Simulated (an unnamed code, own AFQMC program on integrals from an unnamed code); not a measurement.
# CH8ClNOSi2+ (doublet): AFQMC on the coupled-cluster ladder as a vertical ion, def2-SVP

How near does AFQMC come to the top of the ladder for CH8ClNOSi2+ (doublet)?

The runs use the unnamed code, Gaussian basis, and an in-house AFQMC program on its integrals; all values are calculated; def2-SVP, frozen cores.

To be run: CCSD(T) on UHF; PBE (unrestricted); r2SCAN (unrestricted); PBE0 (unrestricted); B3LYP (unrestricted); wB97M-V (unrestricted); B2PLYP (unrestricted); Phaseless AFQMC, CISD trial on UHF.

### Step 1. What is computed

The geometry is that of the parent species, a PBE0/def2-SVP stationary point (not a proven minimum); the ion is not relaxed.

14 atoms, charge 1, spin multiplicity 2.

Atoms are counted from 1 here; the program's logs count them from 0.

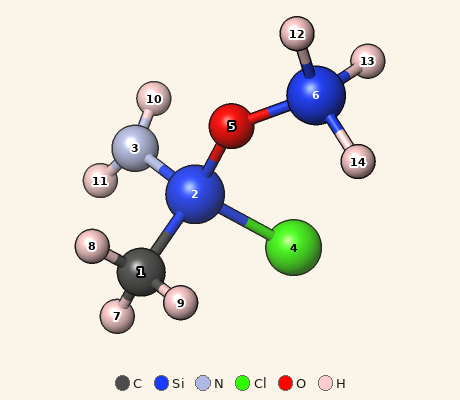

The geometry (carbon dark grey, silicon blue, nitrogen light blue, chlorine green, oxygen red, hydrogen pink); atoms are numbered from 1 in the order of the file.

### Step 2. CCSD(T) on UHF

Input file in.yaml:

```yaml
crystal:
  periodic: [false, false, false]
  atoms:
    - {symbol: C, position_ang: [-1.533395, -1.168101, -0.730517]}
    - {symbol: Si, position_ang: [-0.261097, -0.448391, 0.408967]}
    - {symbol: N, position_ang: [0.599956, -1.681527, 1.219504]}
    - {symbol: Cl, position_ang: [-1.262587, 0.860472, 1.711602]}
    - {symbol: O, position_ang: [0.843807, 0.492681, -0.374112]}
    - {symbol: Si, position_ang: [1.263125, 2.085451, -0.611861]}
    - {symbol: H, position_ang: [-2.248001, -1.796905, -0.177201]}
    - {symbol: H, position_ang: [-1.047681, -1.786143, -1.500819]}
    - {symbol: H, position_ang: [-2.104078, -0.368520, -1.225426]}
    - {symbol: H, position_ang: [1.429481, -1.443955, 1.752384]}
    - {symbol: H, position_ang: [0.098990, -2.452015, 1.646857]}
    - {symbol: H, position_ang: [2.320730, 2.115325, -1.660649]}
    - {symbol: H, position_ang: [1.800167, 2.682405, 0.645758]}
    - {symbol: H, position_ang: [0.087682, 2.880022, -1.075585]}
basis:
  gaussian: {orbitals: def2-SVP}
total_charge: 1
magnetization: {spin_polarized: true, initial_magnetization: 1}
correlation: {method: ccsd_t, electrons: outside_noble_gas, hamiltonian_folder: ham}
```

Started as:

```
$ dft run in.yaml --threads 1 --pin off --events-out ev --progress --plain --max-ram 16896MiB --backend cuda --devices 0, --max-vram 18GiB
```

What it wrote (excerpt; [...] marks lines left out):

```text
Functional definition: HF
  name "HF"
  cite "Fock, Z. Phys. 61, 126 (1930) doi:10.1007/BF01340294"
  parent pbe
[...]
1321 factors; integrals over basis functions are off by at most 1.2e-3 eV
[...]
mean field -32888.04850942 eV, -1208.6134904012 hartree, gradient 2.1e-6 eV, S^2 0.760234; 7 other end points of the search recorded, 0 dependent functions left out
determinant -32888.04850942 eV, -1208.6134904012 hartree, with singles and doubles -32911.31313072 eV, -1209.4684494648 hartree
determinant -32886.45939093 eV, -1208.5550913738 hartree, with singles and doubles -32910.08158585 eV, -1209.4231910254 hartree
determinant -32886.17507754 eV, -1208.5446430494 hartree, with singles and doubles -32910.39930396 eV, -1209.4348669507 hartree
18 core orbitals not correlated: weight in the atoms' cores, before any rotation towards them, 1.000 or more for the frozen orbitals, at most 0.000 for the correlated occupied ones
reference -32888.04850942 eV, -1208.6134904012 hartree; 19, 18 occupied and 99, 100 virtual orbitals, 1321 factors
second order -21.23917701 eV of doubles, -0.00000000 eV of singles
cycle   1  -23.26798276 eV  change   -3.4e-3 eV  update   8.1e-3
[...]
cycle  13  -23.28345181 eV  change    5.7e-6 eV  update   3.0e-5
perturbative correction -0.59000259 eV, -0.0216821951 hartree
Total energy: -32911.92196382 eV, -1209.4908236683 hartree
```

Run time: 16 s. Hardware: 1 × NVIDIA H100 80GB HBM3 with 1 thread of AMD EPYC 7R13 (Zen 3), shared host; peak host memory 3.9 GiB.

From the report: ⟨S²⟩ of the determinant 0.760 (pure doublet: 0.75); correlation -23.8735 eV; T1 0.024; largest double amplitude 0.02.

This run also writes the integrals to the folder ham.

### Step 3. PBE (unrestricted)

Changes to in.yaml since step 2:

```diff
@@ -21,2 +21,3 @@
 magnetization: {spin_polarized: true, initial_magnetization: 1}
-correlation: {method: ccsd_t, electrons: outside_noble_gas, hamiltonian_folder: ham}
+hamiltonian: {xc: {name: PBE}}
+output: {orbitals: {seedname: orbitals}}
```

Started as:

```
$ dft run in.yaml --threads 1 --pin off --events-out ev --progress --plain --max-ram 5632MiB --backend cpu
```

What it wrote (excerpt; [...] marks lines left out):

```text
Functional definition: PBE
  name "PBE"
  cite "Perdew, Burke & Ernzerhof, Phys. Rev. Lett. 77, 3865 (1996) doi:10.1103/PhysRevLett.77.3865"
  parent pbe
[...]
1524 factors; their error is unknown
[...]
mean field -32946.38430335 eV, -1210.7572912866 hartree, gradient 2.7e-6 eV, S^2 0.752262; 8 other end points of the search recorded, 0 dependent functions left out
reference -32946.38434475 eV, -1210.7572928083 hartree; 37, 36 occupied and 99, 100 virtual orbitals, 1524 factors
Total energy: -32946.38434475 eV, -1210.7572928083 hartree
```

Wall time 32 s (1 thread of AMD EPYC 7R13 (Zen 3), shared host); peak memory 3.9 GiB.

From the report: ⟨S²⟩ of the determinant 0.752 (pure doublet: 0.75).

### Step 4. r2SCAN (unrestricted)

Changes to in.yaml since step 3:

```diff
@@ -21,3 +21,2 @@
 magnetization: {spin_polarized: true, initial_magnetization: 1}
-hamiltonian: {xc: {name: PBE}}
-output: {orbitals: {seedname: orbitals}}
+hamiltonian: {xc: {name: r2SCAN}}
```

The command is unchanged.

What it wrote (excerpt; [...] marks lines left out):

```text
Functional definition: r2SCAN
  name "r2SCAN"
  cite "Furness, Kaplan, Ning, Perdew & Sun, J. Phys. Chem. Lett. 11, 8208 (2020) doi:10.1021/acs.jpclett.0c02405"
  cite "Furness, Kaplan, Ning, Perdew & Sun, J. Phys. Chem. Lett. 11, 9248 (2020) doi:10.1021/acs.jpclett.0c03077"
  parent r2scan
[...]
1524 factors; their error is unknown
[...]
mean field -32960.70089676 eV, -1211.2834163905 hartree, gradient 7.4e-6 eV, S^2 0.755313; 8 other end points of the search recorded, 0 dependent functions left out
reference -32960.70090969 eV, -1211.2834168656 hartree; 37, 36 occupied and 99, 100 virtual orbitals, 1524 factors
Total energy: -32960.70090969 eV, -1211.2834168656 hartree
```

It took 70 s on 1 thread of AMD EPYC 7R13 (Zen 3), shared host; peak memory 4.8 GiB.

From the report: ⟨S²⟩ of the determinant 0.755 (pure doublet: 0.75).

### Step 5. PBE0 (unrestricted)

Changes to in.yaml since step 4:

```diff
@@ -21,2 +21,3 @@
 magnetization: {spin_polarized: true, initial_magnetization: 1}
-hamiltonian: {xc: {name: r2SCAN}}
+hamiltonian: {xc: {name: PBE0}}
+output: {orbitals: {seedname: orbitals}}
```

Launched as before.

What it wrote (excerpt; [...] marks lines left out):

```text
Functional definition: PBE0
  name "PBE0"
  cite "Adamo & Barone, J. Chem. Phys. 110, 6158 (1999) doi:10.1063/1.478522"
  cite "Perdew, Burke & Ernzerhof, Phys. Rev. Lett. 77, 3865 (1996) doi:10.1103/PhysRevLett.77.3865"
  parent pbe
[...]
1321 factors; integrals over basis functions are off by at most 1.2e-3 eV
[...]
mean field -32949.03451112 eV, -1210.8546846260 hartree, gradient 9.8e-6 eV, S^2 0.757630; 8 other end points of the search recorded, 0 dependent functions left out
reference -32949.03454254 eV, -1210.8546857805 hartree; 37, 36 occupied and 99, 100 virtual orbitals, 1321 factors
Total energy: -32949.03454254 eV, -1210.8546857805 hartree
```

It took 38 s on 1 thread of AMD EPYC 7R13 (Zen 3), shared host; peak memory 4.8 GiB.

From the report: ⟨S²⟩ of the determinant 0.758 (pure doublet: 0.75).

### Step 6. B3LYP (unrestricted)

Changes to in.yaml since step 5:

```diff
@@ -21,3 +21,2 @@
 magnetization: {spin_polarized: true, initial_magnetization: 1}
-hamiltonian: {xc: {name: PBE0}}
-output: {orbitals: {seedname: orbitals}}
+hamiltonian: {xc: {name: B3LYP}}
```

Same command.

What it wrote (excerpt; [...] marks lines left out):

```text
Functional definition: B3LYP
  name "B3LYP"
  cite "Stephens, Devlin, Chabalowski & Frisch, J. Phys. Chem. 98, 11623 (1994) doi:10.1021/j100096a001"
  cite "Becke, Phys. Rev. A 38, 3098 (1988) doi:10.1103/PhysRevA.38.3098"
  cite "Lee, Yang & Parr, Phys. Rev. B 37, 785 (1988) doi:10.1103/PhysRevB.37.785"
  cite "Vosko, Wilk & Nusair, Can. J. Phys. 58, 1200 (1980) doi:10.1139/p80-159"
[...]
1321 factors; integrals over basis functions are off by at most 1.2e-3 eV
[...]
mean field -32966.65947380 eV, -1211.5023900577 hartree, gradient 6.2e-6 eV, S^2 0.756105; 9 other end points of the search recorded, 0 dependent functions left out
reference -32966.65977400 eV, -1211.5024010899 hartree; 37, 36 occupied and 99, 100 virtual orbitals, 1321 factors
Total energy: -32966.65977400 eV, -1211.5024010899 hartree
```

Wall time 41 s (1 thread of AMD EPYC 7R13 (Zen 3), shared host); peak memory 4.8 GiB.

From the report: ⟨S²⟩ of the determinant 0.756 (pure doublet: 0.75).

### Step 7. wB97M-V (unrestricted)

Changes to in.yaml since step 6:

```diff
@@ -21,2 +21,3 @@
 magnetization: {spin_polarized: true, initial_magnetization: 1}
-hamiltonian: {xc: {name: B3LYP}}
+hamiltonian: {xc: {name: wB97M-V}}
+output: {orbitals: {seedname: orbitals}}
```

Launched as before.

What it wrote (excerpt; [...] marks lines left out):

```text
Functional definition: wB97M-V
  name "wB97M-V"
  cite "Mardirossian & Head-Gordon, J. Chem. Phys. 144, 214110 (2016) doi:10.1063/1.4952647"
  cite "Becke, J. Chem. Phys. 107, 8554 (1997) doi:10.1063/1.475007"
  cite "Vydrov & Van Voorhis, J. Chem. Phys. 133, 244103 (2010) doi:10.1063/1.3521275"
  # Of w^i u^j: cxij and so on, Table III.
[...]
  gx(w, u) = 1 - cx + cx01*u + cx10*w
  gss(w, u) = css00 + css04*u^4 + css10*w + css20*w^2 + css43*w^4*u^3
  gos(w, u) = cos00 + cos10*w + (cos20 + cos21*u)*w^2 + (cos60 + cos61*u)*w^6
[...]
      + integral(e_c_pw_mod_opposite_spin*gos(b97_w_opposite, b97_u_opposite)) + vv10(b, c)
1321 factors; integrals over basis functions are off by at most 1.2e-3 eV
417 factors; integrals over basis functions are off by at most 6.6e-6 eV
[...]
mean field -32961.13304178 eV, -1211.2992974268 hartree, gradient 3.2e-5 eV, S^2 0.758014; 6 other end points of the search recorded, 0 dependent functions left out
reference -32961.13309042 eV, -1211.2992992145 hartree; 37, 36 occupied and 99, 100 virtual orbitals, 1321 factors
Total energy: -32961.13309042 eV, -1211.2992992145 hartree
```

Run time: 73 s. Hardware: 1 thread of AMD EPYC 7R13 (Zen 3), shared host; peak memory 4.8 GiB.

From the report: ⟨S²⟩ of the determinant 0.758 (pure doublet: 0.75).

### Step 8. B2PLYP (unrestricted)

Changes to in.yaml since step 7:

```diff
@@ -21,3 +21,3 @@
 magnetization: {spin_polarized: true, initial_magnetization: 1}
-hamiltonian: {xc: {name: wB97M-V}}
-output: {orbitals: {seedname: orbitals}}
+hamiltonian: {xc: {name: B2PLYP}}
+correlation: {electrons: outside_noble_gas}
```

The command is unchanged.

What it wrote (excerpt; [...] marks lines left out):

```text
Functional definition: B2PLYP
  name "B2PLYP"
  cite "Grimme, J. Chem. Phys. 124, 034108 (2006) doi:10.1063/1.2148954"
  cite "Becke, Phys. Rev. A 38, 3098 (1988) doi:10.1103/PhysRevA.38.3098"
  cite "Lee, Yang & Parr, Phys. Rev. B 37, 785 (1988) doi:10.1103/PhysRevB.37.785"
[...]
1321 factors; integrals over basis functions are off by at most 1.2e-3 eV
[...]
mean field -32942.21410183 eV, -1210.6040392075 hartree, gradient 7.8e-6 eV, S^2 0.760440; 4 other end points of the search recorded, 0 dependent functions left out
18 core orbitals not correlated: weight in the atoms' cores, before any rotation towards them, 1.000 or more for the frozen orbitals, at most 0.000 for the correlated occupied ones
reference -32942.21429668 eV, -1210.6040463681 hartree; 19, 18 occupied and 99, 100 virtual orbitals, 1321 factors
second order -26.31453069 eV of doubles, -0.00000000 eV of singles
Total energy: -32949.31921997 eV, -1210.8651474830 hartree
```

Run time: 25 s. Hardware: 1 thread of AMD EPYC 7R13 (Zen 3), shared host; peak memory 4.8 GiB.

From the report: ⟨S²⟩ of the determinant 0.760 (pure doublet: 0.75).

### Step 9. Phaseless AFQMC, CISD trial on UHF

It reads the integrals that the CCSD(T) run on this determinant wrote.

Started as:

```
$ afqmc ham --method phaseless --trial cisd --walkers 400 --populations 10 --least-time 60 --time-step 0.005 --steps-per-block 50 --equilibration-blocks 28 --max-blocks 4000 --target-error 0.00036 --factor-cut 1e-05 --start spin_pure --seed 551 --release-times 0.21,0.42,0.63,0.9 --release-step 0.03 --release-every 5 --taylor-order 6
```

What it wrote:

```text
orbitals 118  electrons 19 18  factors 987 of 1321
reference energy -1208.61349040 Eh
CCSD correlation -0.85565217 Eh in 23 cycles, weight of the determinant in the CISD state 0.7291
energy of the start -1209.468596 Eh
 block  time / (1/Eh)  mean weight  energy / Eh
     1     0.250  0.9982  -1209.424095
     2     0.500  1.0005  -1209.439981
     3     0.750  0.9977  -1209.456229
     4     1.000  1.0000  -1209.469039
     5     1.250  0.9984  -1209.475028
     6     1.500  1.0013  -1209.476967
     7     1.750  1.0006  -1209.474296
     8     2.000  0.9993  -1209.486989
     9     2.250  0.9984  -1209.492250
    10     2.500  1.0008  -1209.490887
    13     3.250  0.9994  -1209.490879
    17     4.250  0.9999  -1209.484091
    21     5.250  1.0003  -1209.491094
    25     6.250  0.9994  -1209.486544
    29     7.250  1.0019  -1209.489336
    33     8.250  0.9997  -1209.503399
    37     9.250  1.0004  -1209.493956
    41    10.250  1.0010  -1209.496286
    45    11.250  0.9989  -1209.498446
    49    12.250  0.9995  -1209.488492
    53    13.250  1.0018  -1209.487354
    57    14.250  1.0009  -1209.503534
    61    15.250  0.9978  -1209.512590
    65    16.250  0.9988  -1209.500658
    69    17.250  1.0021  -1209.492712
    73    18.250  1.0001  -1209.503310
    77    19.250  1.0029  -1209.486836
    81    20.250  0.9983  -1209.481533
    85    21.250  0.9990  -1209.503955
    89    22.250  1.0008  -1209.483821
    93    23.250  1.0001  -1209.497051
    97    24.250  1.0031  -1209.485226
   101    25.250  1.0022  -1209.497236
   105    26.250  0.9986  -1209.496591
   109    27.250  1.0001  -1209.489598
   113    28.250  1.0018  -1209.499942
   117    29.250  0.9999  -1209.508424
   121    30.250  1.0003  -1209.496088
   125    31.250  0.9996  -1209.495571
   129    32.250  1.0010  -1209.479427
   133    33.250  0.9980  -1209.502287
   137    34.250  0.9995  -1209.500961
   141    35.250  0.9995  -1209.488510
   145    36.250  0.9985  -1209.496924
   149    37.250  1.0019  -1209.494435
   153    38.250  0.9955  -1209.480086
   157    39.250  0.9978  -1209.494568
   161    40.250  1.0031  -1209.498982
   165    41.250  1.0003  -1209.494076
error from the spread of 10 populations
released: time / (1/Eh)  energy / Eh  error  mean overlap
  0.21  -1209.496066  0.001876  0.9942
  0.42  -1209.498097  0.001865  0.9911
  0.63  -1209.499061  0.003052  1.0000
  0.90  -1209.500633  0.004084  0.9853
energy -1209.495461 +/- 0.000744 Eh
```

Energy -32912.0481 ± 0.0202 eV. Caveats: constraint bias not in the error; error above the target.

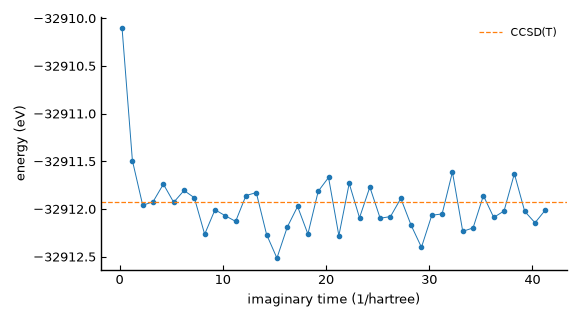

Block energies along the walk.

### Step 10. All levels side by side

On the UHF determinant, counted from CCSD(T) (a yardstick, not exact):

| level | energy (eV) | from CCSD(T) (kcal/mol) | statistical error (kcal/mol) |
| --- | --- | --- | --- |
| HF | -32888.0485 | +550.53 |  |
| MP2 | -32909.2877 | +60.75 |  |
| CCSD | -32911.3320 | +13.61 |  |
| CCSD(T) | -32911.9220 | 0.00 |  |
| Phaseless AFQMC, CISD trial, step 0.005, 400 walkers | -32912.0481 | -2.91 | 0.47 |

The functionals' totals stand on their own zeros and serve differences with other points: PBE -32946.384 eV; r2SCAN -32960.701 eV; PBE0 -32949.035 eV; B3LYP -32966.660 eV; wB97M-V -32961.133 eV; B2PLYP -32949.319 eV.

### Step 11. Outcome

| quantity | value |
| --- | --- |
| Phaseless AFQMC, CISD trial on UHF from CCSD(T) | -2.91 ± 0.47 kcal/mol |

What this shows: On UHF the phaseless walk with the CISD trial lies -2.91 kcal/mol from CCSD(T), 6 times its error bar. Error bars are statistical and leave out the constraint, the time step and what remains of the start.
